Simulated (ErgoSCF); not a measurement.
**One shape, several levels: H2S (hydrogen sulfide)**

We compute a comparison of 3 runs (HF/STO-3G, B3LYP/Turbomole-TZVP, BP86/def2-TZVP) of H2S (hydrogen sulfide). 

The results are computed with ErgoSCF 3.8.

2 further runs of the same task are left out: 1 that didn't finish, 1 set aside as unsound or not needed.

**What is known from experiment.**

For the gas, Raman spectroscopy puts the symmetric stretch ν₁ at 2602 cm⁻¹ at room temperature, in a natural fluid inclusion that also holds CH₄, CO₂ and N₂ [3]. Infrared absorption of H₂S diluted in SF₆ has its characteristic peak at 2625 cm⁻¹ [2]. The first is assigned to ν₁ but lies roughly 10 cm⁻¹ below the value of the isolated molecule, as expected for a dense gas mixture. The second is a maximum within the rotational structure, not a band origin, and does not separate the symmetric from the antisymmetric stretch.

In ice at 10 K, H₂S formed from SO₂ and H atoms absorbs at 2559 cm⁻¹ [1]. A small band at 1860 cm⁻¹ in the deuterium experiment is assigned to the D–S stretch of solid D₂S [1]. Both belong to molecules with neighbours, which lower the stretching frequency, so the gas values suit a free-molecule calculation better. Harmonic S–H frequencies should be expected roughly 4% above the measured fundamentals.

Photofragment excitation of jet-cooled H₂S in argon gives a single rovibronic line, 0₀₀–1₁₀ (upper–lower), at 71877.7 cm⁻¹, and a feature dominated by 1₁₀–0₀₀ at 71916.5 cm⁻¹ [4]. The rotationless band origin lies between them. These lines test energy differences between specific levels, not a vertical excitation energy.

Sources

[1] "Chemical pathways of SO2 with hydrogen atoms on interstellar ice analogues" (2024, arXiv:2411.09129)
[2] "Electrochemical and Infrared Absorption Spectroscopy Detection of SF6 Decomposition Products" (2017, doi:10.3390/s17112627)
[3] "Phase transitions in natural C-O-H-N-S fluid inclusions - implications for gas mixtures and the behavior of solid H2S at low temperatures" (2021, doi:10.1038/s41467-021-27269-6)
[4] "Rotational and nuclear-spin level dependent photodissociation dynamics of H2S" (2021, doi:10.1038/s41467-021-24782-6)

This is context; the session makes no direct comparison.

## Step 1: The structure to begin with

H2S has 3 atoms, charge 0, and is taken as a singlet. SMILES: `S`. The coordinates come from a PBE0-D4/def2-TZVP relaxation.

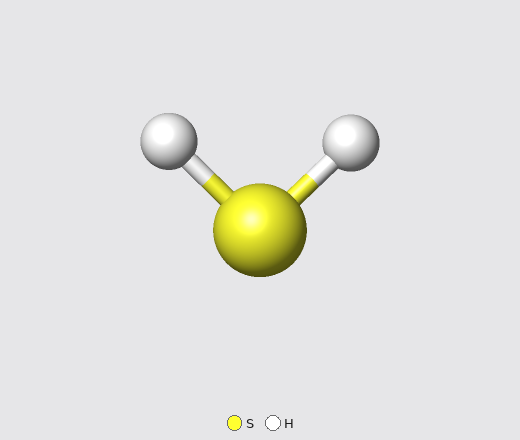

Viewed from a chosen angle; sulfur yellow, hydrogen white.

## Step 2: A single-point energy at HF/STO-3G (run 1)

Input file input.ego:

```
set_nthreads("env")
scf.max_number_of_iterations = 120
scf.use_diagonalization = 1
tmpdir = "."
scf.output_mulliken_pop = 1
basis = "STO-3G"
molecule_inline Angstrom
S        0.495500      -0.280600       0.243900
H        0.097900       0.997700       0.162400
H       -0.593400      -0.717100      -0.406300
EOF
run "HF"
```

The basis set STO-3G is read from a file made from the Basis Set Exchange's data (not shown).

Command:

```sh
$ ergo < input.ego
```

Standard output:

```text
[...]
INSC SCF_general constructor, number of basis functions: 11
[...]
INSC Energy   1 =       -369.90619689695
[...]
INDE E_LUMO =          0.46553603926
[...]
INSC Energy   8 =       -394.31140890633  ( diff     -0.000000000012278 )
[...]
RESC CONVERGED after   8 iterations.
RESC FINAL ENERGY:       -394.31140890633
[...]
INSC SCF: dipole_moment_x [atomic units] =      -0.31872412
INSC SCF: dipole_moment_y [atomic units] =       0.18051915
INSC SCF: dipole_moment_z [atomic units] =      -0.15688269
[...]
```

It took 0.66 s on 1 thread of Arm Neoverse N1, shared host; peak memory 0.26 GiB.

## Step 3: The polarisability at B3LYP/Turbomole-TZVP (run 2)

Input file input.ego:

```
set_nthreads(1)
molecule_inline
S  0.93635929 -0.53025715 0.46090420
H  0.18500419 1.88537975 0.30689152
H  -1.12136348 -1.35512260 -0.76779572
EOF
scf.output_mulliken_pop = 1
scf.use_diagonalization = 1
basis = "Turbomole-TZVP"
XC.type = "GC2"
spin_polarization = 0
lr.max_iterations = 30
scf.max_number_of_iterations = 80
tmpdir = "."
get_polarisability "B3LYP-G" all 0.077
```

Command:

```sh
$ ergo < input.ego
```

Standard output:

```text
[...]
INDF Weighted mixed functional:
[...]
INSC Energy   1 =       -191.66575834049
[...]
INDE E_LUMO =          0.01415203636
[...]
INSC Energy  13 =       -399.41800899791  ( diff     -0.000000000001023 )
[...]
RESC CONVERGED after  13 iterations.
RESC FINAL ENERGY:       -399.41800899791
[...]
INSC SCF: dipole_moment_x [atomic units] =      -0.41894758
INSC SCF: dipole_moment_y [atomic units] =       0.23727617
INSC SCF: dipole_moment_z [atomic units] =      -0.20621466
[...]
```

Standard output:

```text
Inline main molecule with 3 atoms.
Step  1: ssize:   2 |r|=      2.01765 shift=  0.077000
Step  2: ssize:   4 |r|=     0.580156 shift=  0.077000
Step  3: ssize:   6 |r|=    0.0916503 shift=  0.077000
Step  4: ssize:   8 |r|=     0.023312 shift=  0.077000
Step  5: ssize:  10 |r|=   0.00560214 shift=  0.077000
Step  6: ssize:  12 |r|=   0.00133499 shift=  0.077000
Response << X | X >> at freq     0.077000000:     -16.5125385
Response << Y | X >> at freq     0.077000000:   -0.0940375523
Response << Z | X >> at freq     0.077000000:    -2.659738034
Step  1: ssize:   2 |r|=      1.74161 shift=  0.077000
Step  2: ssize:   4 |r|=     0.444463 shift=  0.077000
Step  3: ssize:   6 |r|=    0.0956737 shift=  0.077000
Step  4: ssize:   8 |r|=    0.0206378 shift=  0.077000
Step  5: ssize:  10 |r|=   0.00517535 shift=  0.077000
Response << X | Y >> at freq     0.077000000:  -0.09430114704
Response << Y | Y >> at freq     0.077000000:    -18.62798895
Response << Z | Y >> at freq     0.077000000:   -0.8008839423
Step  1: ssize:   2 |r|=      1.90745 shift=  0.077000
Step  2: ssize:   4 |r|=     0.564219 shift=  0.077000
Step  3: ssize:   6 |r|=    0.0945367 shift=  0.077000
Step  4: ssize:   8 |r|=    0.0270573 shift=  0.077000
Step  5: ssize:  10 |r|=   0.00529965 shift=  0.077000
Step  6: ssize:  12 |r|=   0.00120625 shift=  0.077000
Response << X | Z >> at freq     0.077000000:    -2.659675961
Response << Y | Z >> at freq     0.077000000:   -0.8004363342
Response << Z | Z >> at freq     0.077000000:    -13.28672749
```

It took 7.5 s on 1 thread of Arm Neoverse N1, shared host; peak memory 0.26 GiB.

## Step 4: The energy at BP86/def2-TZVP (run 3)

Input file ergo.in:

```
set_nthreads(1)
molecule_inline Angstrom
S  0.495500 -0.280600 0.243900
H  0.097900 0.997700 0.162400
H  -0.593400 -0.717100 -0.406300
EOF
scf.output_mulliken_pop = 1
XC.sparse_mode = 0
XC.radint = 1e-11
charge = 0
scf.max_number_of_iterations = 120
XC.angint = 41
scf.use_diagonalization = 1
tmpdir = "."
basis = "def2-TZVP"
run "BP86"
```

The basis set def2-TZVP is read from a file made from the Basis Set Exchange's data (not shown).

Command:

```sh
$ ergo < ergo.in
```

Standard output:

```text
[...]
INDF Weighted mixed functional:
[...]
INSC Energy   1 =       -167.10292112481
[...]
INDE E_LUMO =         -0.01910874973
[...]
INSC Energy  13 =       -399.44850913875  ( diff     -0.000000000008697 )
[...]
RESC CONVERGED after  13 iterations.
RESC FINAL ENERGY:       -399.44850913875
[...]
INSC SCF: dipole_moment_x [atomic units] =      -0.35604841
INSC SCF: dipole_moment_y [atomic units] =       0.20164633
INSC SCF: dipole_moment_z [atomic units] =      -0.17525553
[...]
```

Wall time 5.7 s (1 thread of Arm Neoverse N1, shared host); peak memory 0.26 GiB.

## Step 5: All runs side by side

```
run                 level            task  iteration cap  energy (Eh)  dipole moment (D)  wall time
  1             HF/STO-3G          energy            120  -394.311409               1.01     0.66 s
  2  B3LYP/Turbomole-TZVP  polarizability             80  -399.418009               1.33      7.5 s
  3        BP86/def2-TZVP          energy            120  -399.448509               1.13      5.7 s
```

## Step 6: Summary of results

| quantity | value |
| --- | --- |
| run 3: total energy | -399.44851 Eh |
| run 3: dipole moment | 1.13 D |

What this shows: The dipole moment (its size) runs from 1.01 D (HF/STO-3G) to 1.33 D (B3LYP/Turbomole-TZVP). The two ends differ in method and basis. Totals of different functionals can't be ranked against each other. In run 1 the basis is minimal, so the values are rough. All runs together took 14 s, the longest 7.5 s.
